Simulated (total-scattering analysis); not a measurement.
# Simulated diffraction from glassy 29SiO₂–50Al₂O₃–21Er₂O₃ (mol %)

602 atoms of glassy 29SiO₂–50Al₂O₃–21Er₂O₃ (mol %) at 300 K were simulated by classical molecular dynamics, Morse and Coulomb pair potential with partial charges (Pedone, Malavasi, Menziani, Cormack and Segre, J. Phys. Chem. B 110, 11780 (2006)). The density is 4.84 g/cm³. All curves are averages over 8.0 ps. How it was made: 602 atoms placed at random at 4.13 g/cm³, melted at 4000 K for 8 ps, cooled at 150 K/ps. So fast a quench leaves no time for crystals.

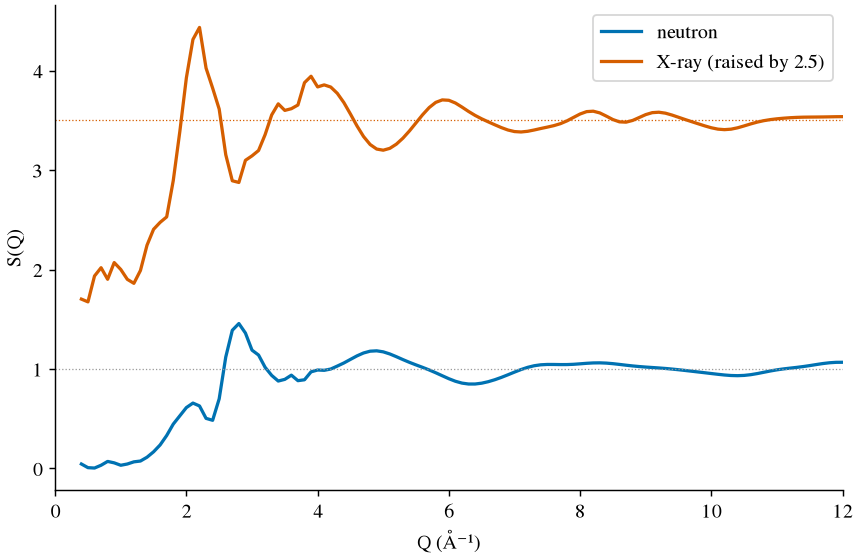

The X-ray curve is highest at Q = 2.18 Å⁻¹ (S ≈ 1.9), the neutron curve at 2.80 Å⁻¹ (S ≈ 1.5). The two differ because they weigh the pairs of atoms differently: Er–Er counts for 18 % with X-rays (at Q = 0, by the numbers of electrons) and 2 % with neutrons, O–O for 10 % and 44 %. The first clear peak of the X-ray curve, at 2.18 Å⁻¹, stands for a repeat length of 2π/Q = 2.88 Å. S(Q) may fall below zero in this (Faber–Ziman) form, because a smooth part from the difference between the atoms, ⟨f²⟩ − ⟨f⟩², is taken off first.

Cost of the run (LAMMPS, dynamics of 23931 steps in all, Er58Al136Si39O369, 602 atoms): 73 s of wall time on 1 thread of Arm Neoverse V1, shared host.
